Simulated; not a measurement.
# ε₂ of SnSe: PBE, LDA and PBEsol compared

SnSe in the orthorhombic space group Pnma, with a = 11.420 Å, b = 4.190 Å and c = 4.460 Å. The same cell was run with PBE, LDA and PBEsol on 4 × 6 × 6 k-points, for independent particles. The plot shows ε₂ for a field along the crystal's 11.42 Å period.

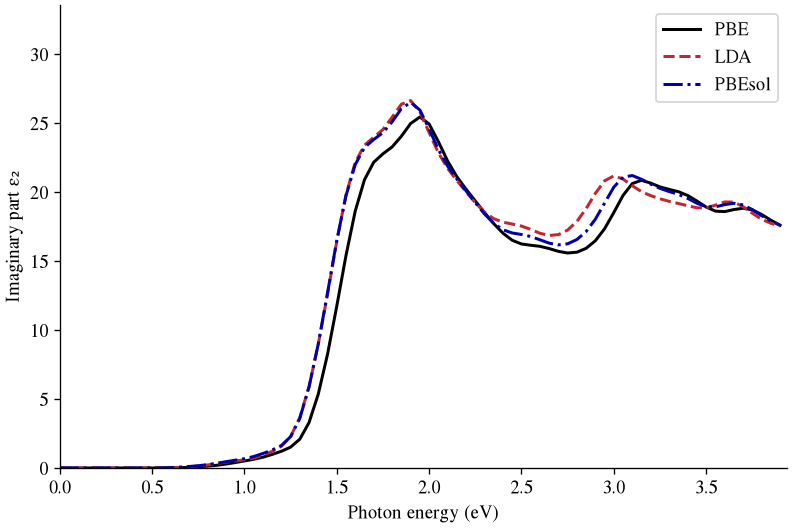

| functional | smallest vertical gap (eV) | ε∞, field along the crystal's 11.42 Å period | one peak of ε₂ (eV) |
| --- | --- | --- | --- |
| PBE | 0.72 | 18.24 | 1.9 |
| LDA | 0.67 | 19.17 | 1.9 |
| PBEsol | 0.67 | 19.14 | 1.9 |

The vertical gaps agree to within 0.05 eV. Small bumps can be left over from the k-mesh. Local fields are left out. All of these functionals as a rule give too small a gap. Spin–orbit coupling, sizeable for Sn, isn't included.

Unless a measurement is named, the values are calculated.

Run times and hardware (SCF and optical response, SnSe, 8 atoms, k-mesh 2×5×5, cutoff 420 eV, dense mesh 4×6×6), all on 4 threads of Arm Neoverse V1, shared host:

| level | wall time |
| --- | --- |
| PBE | 6.8 min |
| LDA | 7.3 min |
| PBEsol | 7.3 min |
